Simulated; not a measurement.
# SnO2: a test of stability by relaxation and further scans, part 2 of 4

The task, for SnO2: relax the cell, break the symmetry and see whether a relaxation comes back and disturb the structure and relax it again.

DFT PBE, scalar-relativistic, plane waves, PAW. The steps go on from the part before.

### 3 Relaxing cell and atoms

Contents of input.yaml:

```yaml
crystal:
  lattice:
    - [-2.0000686112, 2.0000686112, 5.1236788559]
    - [2.0000686112, -2.0000686112, 5.1236788559]
    - [2.0000686112, 2.0000686112, -5.1236788559]
  atoms:
    - { symbol: Sn, position: [0.75, 0.25, 0.5] }
    - { symbol: Sn, position: [0.0, 0.0, 0.0] }
    - { symbol: O, position: [0.79652259, 0.79652259, 0.0] }
    - { symbol: O, position: [0.95347741, 0.45347741, 0.5] }
    - { symbol: O, position: [0.20347741, 0.20347741, 0.0] }
    - { symbol: O, position: [0.54652259, 0.04652259, 0.5] }
basis:
  ecutwfc: 420
kpoints:
  mp_grid: { grid: [10, 10, 10] }
hamiltonian:
  xc: pbe
scf:
  occupations: { method: gaussian, width: 0.02 }
output:
  forces: true
  stress: true
  eigenvalues: true
  write_density: true
  write_potential: true
  elf: true
  volumetric_format: npy
relax:
  adjacent_minimum: "off"
  f_tol: 0.005
  max_steps: 80
  cell: { stress_tol: 0.05 }
```

On the command line:

```bash
dft run input.yaml --threads 1 --pin off --max-ram 2560MiB --backend cpu --events-out ev --progress --plain --runs-dir out
```

Output:

```text
Warning: RAYON_NUM_THREADS=1 ignored (pool sized by the plan → 1); use --threads N
Engine: dft, aarch64-unknown-linux-gnu
Pseudopotentials: kind: paw
Pseudopotential: Sn, paw, valence charge 14, recommended cutoff 420 eV (normal), Sn.paw
Pseudopotential: O, paw, valence charge 6, recommended cutoff 420 eV (normal), O.paw
Functional definition: PBE
  parameter kappa = 0.804
  parameter beta = 0.06672455060314922
  exchange = pbe_x(kappa = kappa, mu = beta*pi^2/3)
  correlation = pbe_c(beta = beta)
Crystal: 6 atoms, lattice volume = 81.984 Å³
Basis set: ecut = 420 eV, 1605 PW (Γ), exchange–correlation on 80×80×80 points (8 copies of the dense FFT grid, shifted against one another)
Bands: 32, of which v1, the nominal top of the filled ones, is band 26 counted from 1 (25 counted from 0)
Symmetry: 16 space group operations
Space group: I41/amd (ITA 141), of the structure as read, at distance tolerance 4.3e-5 Å
k-points: 102 of 1000
Non-local potential: Sn, projectors of the file, l = 0: 2, l = 1: 2, l = 2: 2, l = 3: 2
Non-local potential: O, projectors of the file, l = 0: 2, l = 1: 2, l = 2: 1
PAW form: soft (Blöchl's): semilocal exchange-correlation on the pseudo side does not see the compensation charge
PAW one-centre angular grid: Sn, 590 points (default); XC on 64 Gauss nodes
PAW one-centre angular grid: O, 110 points (default); XC on 64 Gauss nodes
Initial density: superposition of atomic densities (neutral atoms: chi_scale 0, normalization atom), corrected by the library's trained network
Initial wavefunctions: pseudopotential atomic-orbital guess
Functional: x = pbe(κ = 0.804, μ = 0.2195149727645171), c = pbe(β = 0.06672455060314922)
SCF iter   1: F=—  HF=-14317.573869 eV  |F-HF|=—  |Δ(HF+E_count)|=         —  Δρ=2.09e-3  dr2=1.63e-3  ethr=1.77e-3  ⟨swp⟩=6.4  Hψ=14486  notcnv=0  defer=7
preconditioner: auto → Resta (q_TF=auto, 2.529 Å⁻¹)  ε∞=3.3  [insulator: Δε(μ)=1.668 eV  Ē_g=19.299 eV  σ=0.020 eV  W_gap=1.00  n_scr=24 (ndim 8)  ℏωp=29.6 eV  f_vac=0.141  D(μ)=0.00/eV (n_scr^D=0)  ε∞_Penn≈3.3]
SCF iter   2: F=—  HF=-14317.575709 eV  |F-HF|=—  |Δ(HF+E_count)|=   1.84e-3  Δρ=9.58e-4  dr2=2.80e-4  ethr=3.13e-6  ⟨swp⟩=2.1  Hψ=7171  notcnv=0  defer=187
SCF iter   3: F=—  HF=-14317.576129 eV  |F-HF|=—  |Δ(HF+E_count)|=   4.20e-4  Δρ=3.18e-4  dr2=4.16e-5  ethr=5.39e-7  ⟨swp⟩=2.1  Hψ=4607  notcnv=0  defer=187
SCF iter   4: F=—  HF=-14317.576163 eV  |F-HF|=—  |Δ(HF+E_count)|=   3.40e-5  Δρ=5.05e-5  dr2=1.26e-6  ethr=8.01e-8  ⟨swp⟩=2.0  Hψ=4585  notcnv=0  defer=187
SCF iter   5: F=—  HF=-14317.576165 eV  |F-HF|=—  |Δ(HF+E_count)|=   2.57e-6  Δρ=1.63e-5  dr2=1.83e-7  ethr=2.42e-9  ⟨swp⟩=2.0  Hψ=5724  notcnv=0  defer=187
SCF iter   6: F=-14317.576165 eV  HF=-14317.576165 eV  |F-HF|=1.65e-8  |Δ(HF+E_count)|=   6.95e-8  Δρ=4.15e-6  dr2=1.39e-8  ethr=1.92e-10  ⟨swp⟩=13.6  Hψ=26011  notcnv=0
SCF 1 converged in 6 iterations: F = -14317.576165 eV  dr2 = 1.39e-8
relax step   1: F+E_penalty+E_count = -14317.57616540 eV  Δ(F+E_penalty+E_count) = +0.000e0 eV  max|allowed force component| = 4.035e-2 eV/Å  Δτ_max = 0.0000 Å  P = +5.856 GPa  Ω = 81.984 Å³  (6 SCF iters, dr2 threshold 1.00e-7 eV, accepted)
Crystal: 6 atoms, lattice volume = 84.713 Å³
Basis set: ecut = 420 eV, 1661 PW (Γ), exchange–correlation on 80×80×80 points (8 copies of the dense FFT grid, shifted against one another)
Initial density: handed on by an earlier stage of this run
Initial wavefunctions: those handed on with the density
iter 1 solved again at ethr=4.72e-5 eV; its pass at ethr=3.10e-3 eV (dr2=2.45e-2 eV) is discarded
SCF iter   1: F=—  HF=-14317.620198 eV  |F-HF|=—  |Δ(HF+E_count)|=         —  Δρ=5.84e-3  dr2=2.44e-2  ethr=4.72e-5  ⟨swp⟩=2.3  Hψ=17382  notcnv=0
preconditioner: auto → Resta (q_TF=auto, 2.515 Å⁻¹)  ε∞=3.3  [insulator: Δε(μ)=1.314 eV  Ē_g=18.991 eV  σ=0.020 eV  W_gap=1.00  n_scr=32 (ndim 8)  ℏωp=29.1 eV  f_vac=0.154  D(μ)=0.00/eV (n_scr^D=0)  ε∞_Penn≈3.3]
SCF iter   2: F=—  HF=-14317.613677 eV  |F-HF|=—  |Δ(HF+E_count)|=   6.52e-3  Δρ=1.78e-3  dr2=2.04e-3  ethr=4.69e-5  ⟨swp⟩=2.0  Hψ=5038  notcnv=0
SCF iter   3: F=—  HF=-14317.613505 eV  |F-HF|=—  |Δ(HF+E_count)|=   1.73e-4  Δρ=8.61e-4  dr2=6.67e-4  ethr=3.92e-6  ⟨swp⟩=2.0  Hψ=5417  notcnv=0
SCF iter   4: F=—  HF=-14317.613550 eV  |F-HF|=—  |Δ(HF+E_count)|=   4.54e-5  Δρ=1.68e-4  dr2=4.01e-5  ethr=1.28e-6  ⟨swp⟩=2.8  Hψ=5152  notcnv=0
SCF iter   5: F=—  HF=-14317.613575 eV  |F-HF|=—  |Δ(HF+E_count)|=   2.50e-5  Δρ=6.03e-5  dr2=2.98e-6  ethr=7.71e-8  ⟨swp⟩=2.1  Hψ=5454  notcnv=0
SCF iter   6: F=-14317.613582 eV  HF=-14317.613582 eV  |F-HF|=1.73e-7  |Δ(HF+E_count)|=   6.42e-6  Δρ=8.96e-6  dr2=6.02e-8  ethr=1.15e-9  ⟨swp⟩=12.6  Hψ=26602  notcnv=0
SCF 2 converged in 6 iterations: F = -14317.613582 eV  dr2 = 6.02e-8
relax step   2: F+E_penalty+E_count = -14317.61358185 eV  Δ(F+E_penalty+E_count) = -3.742e-2 eV  max|allowed force component| = 3.594e-2 eV/Å  Δτ_max = 0.0108 Å  P = +0.317 GPa  Ω = 84.713 Å³  energy of the carried Pulay correction = -1.287e-2 eV  (6 SCF iters, dr2 threshold 6.00e-7 eV, accepted)
Crystal: 6 atoms, lattice volume = 84.896 Å³
iter 1 solved again at ethr=2.13e-7 eV; its pass at ethr=3.10e-3 eV (dr2=1.11e-4 eV) is discarded
SCF iter   1: F=—  HF=-14317.613500 eV  |F-HF|=—  |Δ(HF+E_count)|=         —  Δρ=3.90e-4  dr2=1.00e-4  ethr=2.13e-7  ⟨swp⟩=2.8  Hψ=16594  notcnv=0
preconditioner: auto → Resta (q_TF=auto, 2.514 Å⁻¹)  ε∞=3.3  [insulator: Δε(μ)=1.325 eV  Ē_g=19.003 eV  σ=0.020 eV  W_gap=1.00  n_scr=32 (ndim 8)  ℏωp=29.1 eV  f_vac=0.149  D(μ)=0.00/eV (n_scr^D=0)  ε∞_Penn≈3.3]
SCF iter   2: F=—  HF=-14317.613475 eV  |F-HF|=—  |Δ(HF+E_count)|=   2.54e-5  Δρ=1.40e-4  dr2=1.00e-5  ethr=1.93e-7  ⟨swp⟩=2.0  Hψ=4443  notcnv=0
SCF iter   3: F=—  HF=-14317.613474 eV  |F-HF|=—  |Δ(HF+E_count)|=   6.84e-7  Δρ=6.57e-5  dr2=3.21e-6  ethr=1.93e-8  ⟨swp⟩=2.0  Hψ=5583  notcnv=0
SCF iter   4: F=-14317.613474 eV  HF=-14317.613474 eV  |F-HF|=1.47e-7  |Δ(HF+E_count)|=   3.93e-7  Δρ=1.13e-5  dr2=1.69e-7  ethr=1.15e-9  ⟨swp⟩=7.7  Hψ=23401  notcnv=0
SCF 3 converged in 4 iterations: F = -14317.613474 eV  dr2 = 1.69e-7
relax step   3: F+E_penalty+E_count = -14317.61347443 eV  Δ(F+E_penalty+E_count) = +1.074e-4 eV  max|allowed force component| = 2.374e-2 eV/Å  Δτ_max = 0.0002 Å  P = +0.007 GPa  Ω = 84.896 Å³  energy of the carried Pulay correction = -1.372e-2 eV  (4 SCF iters, dr2 threshold 6.00e-7 eV, accepted)
[... 7 lines left out ...]
relax step   4: F+E_penalty+E_count = -14317.61356004 eV  Δ(F+E_penalty+E_count) = -8.561e-5 eV  max|allowed force component| = 1.665e-2 eV/Å  Δτ_max = 0.0012 Å  P = +0.046 GPa  Ω = 84.933 Å³  energy of the carried Pulay correction = -1.389e-2 eV  (3 SCF iters, dr2 threshold 3.45e-7 eV, accepted)
[... 10 lines left out ...]
relax step   5: F+E_penalty+E_count = -14317.61361811 eV  Δ(F+E_penalty+E_count) = -5.807e-5 eV  max|allowed force component| = 3.522e-4 eV/Å  Δτ_max = 0.0018 Å  P = -0.013 GPa  Ω = 84.932 Å³  energy of the carried Pulay correction = -1.388e-2 eV  (5 SCF iters, dr2 threshold 1.73e-8 eV, accepted)
[... 10 lines left out ...]
relax step   6: F+E_penalty+E_count = -14317.63012996 eV  Δ(F+E_penalty+E_count) = -1.651e-2 eV  max|allowed force component| = 6.601e-4 eV/Å  Δτ_max = 0.0000 Å  P = +0.269 GPa  Ω = 84.932 Å³  stress off target by 2.86e-1 GPa  SCF on the basis re-selected at this cell (its energy is not comparable with the rows above)  (6 SCF iters)
[... 9 lines left out ...]
relax step   7: F+E_penalty+E_count = -14317.62956100 eV  Δ(F+E_penalty+E_count) = +5.690e-4 eV  max|allowed force component| = 4.226e-5 eV/Å  Δτ_max = 0.0006 Å  P = +0.014 GPa  Ω = 85.083 Å³  energy of the carried Pulay correction = -7.051e-4 eV  (4 SCF iters, dr2 threshold 2.05e-7 eV, accepted)
iter 1 solved again at ethr=3.64e-8 eV; its pass at ethr=3.10e-3 eV (dr2=1.89e-5 eV) is discarded
SCF iter   1: F=—  HF=-14317.630171 eV  |F-HF|=—  |Δ(HF+E_count)|=         —  Δρ=4.69e-5  dr2=1.69e-7  ethr=3.64e-8  ⟨swp⟩=3.7  Hψ=24411  notcnv=0
preconditioner: auto → Resta (q_TF=auto, 2.513 Å⁻¹)  ε∞=3.3  [insulator: Δε(μ)=1.321 eV  Ē_g=18.990 eV  σ=0.020 eV  W_gap=1.00  n_scr=32 (ndim 8)  ℏωp=29.0 eV  f_vac=0.150  D(μ)=0.00/eV (n_scr^D=0)  ε∞_Penn≈3.3]
SCF iter   2: F=—  HF=-14317.630206 eV  |F-HF|=—  |Δ(HF+E_count)|=   3.52e-5  Δρ=2.36e-5  dr2=6.63e-8  ethr=3.25e-10  ⟨swp⟩=2.1  Hψ=5923  notcnv=0
SCF iter   3: F=—  HF=-14317.630219 eV  |F-HF|=—  |Δ(HF+E_count)|=   1.25e-5  Δρ=5.44e-6  dr2=1.55e-8  ethr=1.27e-10  ⟨swp⟩=2.0  Hψ=4412  notcnv=0
SCF iter   4: F=—  HF=-14317.630219 eV  |F-HF|=—  |Δ(HF+E_count)|=   1.08e-7  Δρ=2.46e-6  dr2=1.43e-9  ethr=2.99e-11  ⟨swp⟩=2.0  Hψ=4449  notcnv=0
SCF iter   5: F=—  HF=-14317.630219 eV  |F-HF|=—  |Δ(HF+E_count)|=   1.22e-7  Δρ=5.27e-7  dr2=8.98e-11  ethr=2.75e-12  ⟨swp⟩=2.0  Hψ=4896  notcnv=0
SCF iter   6: F=-14317.630219 eV  HF=-14317.630219 eV  |F-HF|=4.37e-11  |Δ(HF+E_count)|=   4.06e-9  Δρ=1.02e-7  dr2=2.76e-12  ethr=1.00e-12  ⟨swp⟩=6.9  Hψ=16160  notcnv=0
SCF 8 converged in 6 iterations: F = -14317.630219 eV  dr2 = 2.76e-12
relax step   8: F+E_penalty+E_count = -14317.63021916 eV  Δ(F+E_penalty+E_count) = -6.582e-4 eV  max|allowed force component| = 1.445e-4 eV/Å  Δτ_max = 0.0000 Å  P = +0.020 GPa  Ω = 85.083 Å³  stress off target by 2.18e-2 GPa  SCF on the basis re-selected at this cell (its energy is not comparable with the rows above)  (6 SCF iters)
basis re-selected at this cell: Δ(F+E_penalty+E_count) = -6.582e-4 eV, ΔP = +0.006 GPa vs the last step (what re-selecting the basis moved, of the pressure what is left beyond the Pulay correction that the steps carried, after the strain that the cell walked since its last selection, with what the two solves' SCF thresholds leave and, on support functions, any second-order correction that the steps lacked; it is no measure of the basis error at this ecutwfc). This SCF's stress stands 2.18e-2 GPa from its target on what of the cell is left free (relax.cell.stress_tol is 5.00e-2 GPa) and its largest allowed force component is 1.44e-4 eV/Å (relax.f_tol is 5.00e-3 eV/Å): within both
SCF converged after 6 iterations
Free energy (F): -14317.630219 eV
Harris-Foulkes:  -14317.630219 eV  (|F-HF|=4.37e-11)
Internal energy: -14317.630219 eV  (E = F + TS)
E sigma→0 (E₀):  -14317.630219 eV
Fermi energy:    7.187031 eV
--- Per-component energies (eV) ---
  E_band       = -244.949736
  E_kinetic    = 1077.584878
  E_local      = -3639.063536  (includes V_loc(G=0)·N_el)
  E_nonlocal   = 133.821716
  E_hartree    = 1816.482206
  E_xc         = -1052.997670
  E_vxc        = -561.242101  (∫ρ·V_xc dr)
  E_paw        = -8928.165656  (= ΣΔE_a)
  E_vpaw       = -889.024887  (= ΣTr[D̂ρ^β])
  E_aug_tail   = 0.009814  (compensation charges beyond the density's cutoff)
  E_ewald      = -3725.301971
  E_smearing   = -0.000000  (= −TS)
  E_closure    = -0.000000  (closes the sum)
  Σ components = -14317.630219   (vs F -14317.630219, Δ=0.00e0)
--- Forces (eV/Å), atoms counted from 1 ---
  atom   1  Sn    -0.00000000    -0.00000000     0.00000000
  atom   2  Sn    -0.00000000    -0.00000000     0.00000000
  atom   3  O      0.00000000    -0.00000000     0.00014449
  atom   4  O      0.00000000    -0.00000000    -0.00014449
  atom   5  O      0.00000000     0.00000000    -0.00014449
  atom   6  O      0.00000000     0.00000000     0.00014449
  max |Σ_I F_I| component: 5.64e-18 eV/Å
--- Stress (GPa, compression-positive) ---
        0.021765       0.000000       0.000000
        0.000000       0.021765      -0.000000
        0.000000       0.000000       0.015584
  P = ⅓ Tr σ = 0.0197 GPa (0.197 kbar)
--- Band table (eV; the first three rows and the last of 102) ---
  k-point 0: bands = ["-13.8601", "-13.8263", "-13.7136", "-13.2383", "-13.1551", "-13.1551", "-13.0386", "-13.0175", "-13.0175", "-13.0016", "-11.6456", "-9.2729", "-8.5510", "-8.3714", "1.5598", "1.9384", "1.9384", "2.5943", "3.2765", "3.2765", "4.8277", "5.4733", "5.9005", "5.9005", "6.1909", "6.1909", "7.8473", "11.8037", "15.8212", "16.1445", "16.2782", "17.8173"]
  k-point 1: bands = ["-13.8438", "-13.7873", "-13.6766", "-13.2591", "-13.1569", "-13.1486", "-13.0399", "-13.0268", "-13.0217", "-13.0011", "-11.5355", "-9.3461", "-8.5755", "-8.5142", "0.6435", "2.1765", "2.3094", "2.7587", "2.9040", "3.8295", "5.0718", "5.3635", "5.5234", "5.9236", "6.0535", "6.2407", "8.5254", "11.8679", "15.9746", "16.1242", "16.3272", "17.1870"]
  k-point 2: bands = ["-13.7988", "-13.6784", "-13.5725", "-13.3194", "-13.1629", "-13.1305", "-13.0426", "-13.0377", "-13.0336", "-13.0036", "-11.2293", "-9.5399", "-8.8825", "-8.6656", "-0.2565", "1.7539", "2.1290", "2.8111", "3.9464", "4.7423", "4.8318", "5.0688", "5.5772", "5.6923", "5.9809", "6.3543", "9.8102", "12.1017", "15.9518", "15.9916", "16.1323", "16.5690"]
  k-point 101: bands = ["-13.9999", "-13.9999", "-13.2805", "-13.2805", "-13.1910", "-13.1910", "-13.0201", "-13.0201", "-12.9788", "-12.9788", "-10.8792", "-10.8792", "-8.0924", "-8.0924", "1.5839", "1.5839", "2.9356", "2.9356", "3.7997", "3.7997", "3.9343", "3.9343", "5.5552", "5.5552", "6.2827", "6.2827", "10.4873", "10.4873", "14.1654", "14.1654", "18.2062", "18.2062"]
--- Relaxed structure (6 steps of the walk, 6 accepted, 2 SCFs on fresh bases) ---
  F+E_penalty+E_count = -14317.63021916 eV   max|allowed force component| = 1.445e-4 eV/Å   (the final SCF, on the basis selected at the relaxed cell)
  cell:  # Å, volume = 85.0831 Å³
    - [-2.026137557831938, 2.026137557831938, 5.18137919239678]
    - [2.026137557831938, -2.026137557831938, 5.18137919239678]
    - [2.026137557831938, 2.026137557831938, -5.18137919239678]
  atoms:
    - { symbol: Sn, position: [0.7500000000000001, 0.24999999999999994, 0.5000000000000001] }
    - { symbol: Sn, position: [-1.1373832827947486e-19, -1.137383282794749e-19, 6.049670054671013e-35] }
    - { symbol: O, position: [0.7975932596814724, 0.7975932596814724, -8.290744543271455e-34] }
    - { symbol: O, position: [0.9524067403185275, 0.4524067403185276, 0.49999999999999994] }
    - { symbol: O, position: [0.20240674031852768, 0.20240674031852768, 1.802411833153721e-34] }
    - { symbol: O, position: [0.5475932596814723, 0.04759325968147221, 0.5000000000000001] }
```

Wall time 2.2 min (1 thread of Arm Neoverse V2, shared host); peak memory 0.52 GiB.

Step by step:

```csv
step,E - E(step 1) (eV/cell),largest force component (eV/Å),pressure (GPa),volume (Å³)
1,0.0000,0.0404,5.86,81.98
2,-0.0374,0.0359,0.32,84.71
3,-0.0373,0.0237,0.01,84.90
4,-0.0374,0.0166,0.05,84.93
5,-0.0375,0.0004,-0.01,84.93
6,-0.0540,0.0007,0.27,84.93
7,-0.0534,0.0000,0.01,85.08
8,-0.0541,0.0001,0.02,85.08
```

Step 1 is the start. Steps 6, 8 each repeat the geometry before them on a plane-wave basis chosen anew, so the energy can jump there without any move.

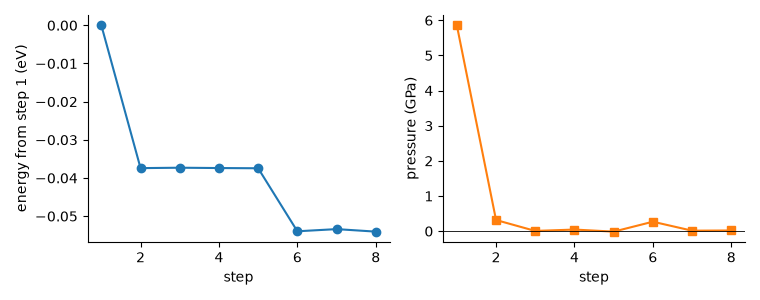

Energy and pressure along the relaxation.

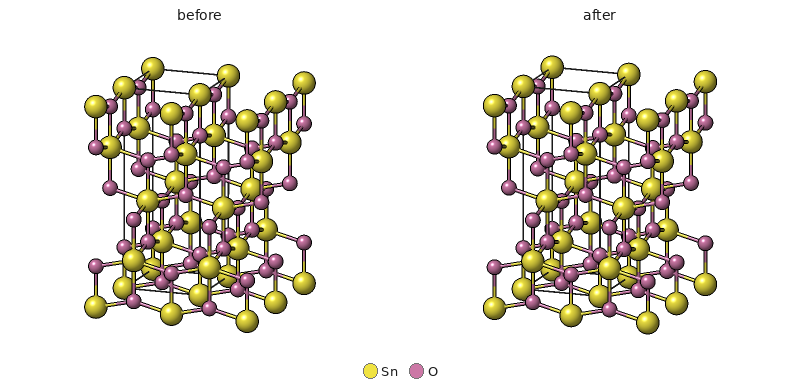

The structure before (left) and after (right) the relaxation, drawn at the same scale.

Lengths and angles in the start's conventional setting:

|  | before | after | change |
| --- | --- | --- | --- |
| a (Å) | 4.000 | 4.052 | +1.3 % |
| b (Å) | 4.000 | 4.052 | +1.3 % |
| c (Å) | 10.247 | 10.363 | +1.1 % |
| volume (Å³/atom) | 13.66 | 14.18 | +3.8 % |
| shortest distance (Å) | 2.056 | 2.085 | +1.4 % |
| space group (0.01 Å) | I4_1/amd | I4_1/amd | same |

Forces and stress were held to the start's 16 operations: a distortion of lower symmetry was not tested.

The maps below are laid out on this run's own conventional cell (a, b, c = 4.052, 4.052, 10.363 Å).

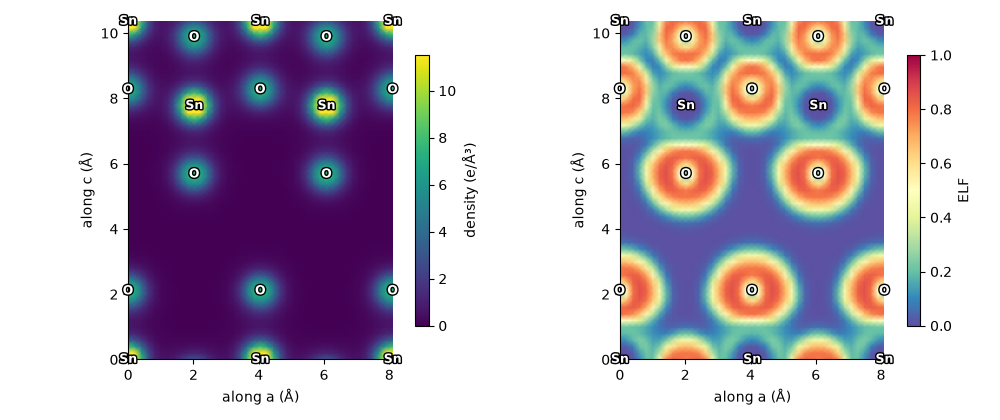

Density (left) and ELF (right) in a lattice plane of the grid's cell (edges 4.05 and 10.36 Å, at 0.000 of the third edge), which holds Sn and O. Only atoms in the plane are labelled; the density scale stops at 11.52 e/Å³. Both are smooth fields of the valence electrons: close to the nuclei they are not physical.

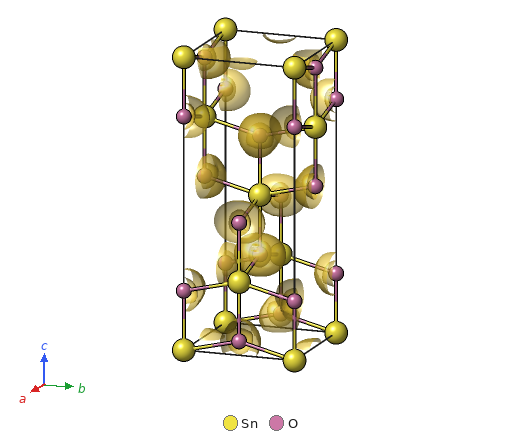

Surface of ELF = 0.76, drawn in one cell.

The highest ELF values outside the cores: 0.86 beside O, off the lines to its neighbours, 0.6 Å from O; 0.82 in the shell around O, 0.6 Å from O.

(Continued in part 3 of 4.)
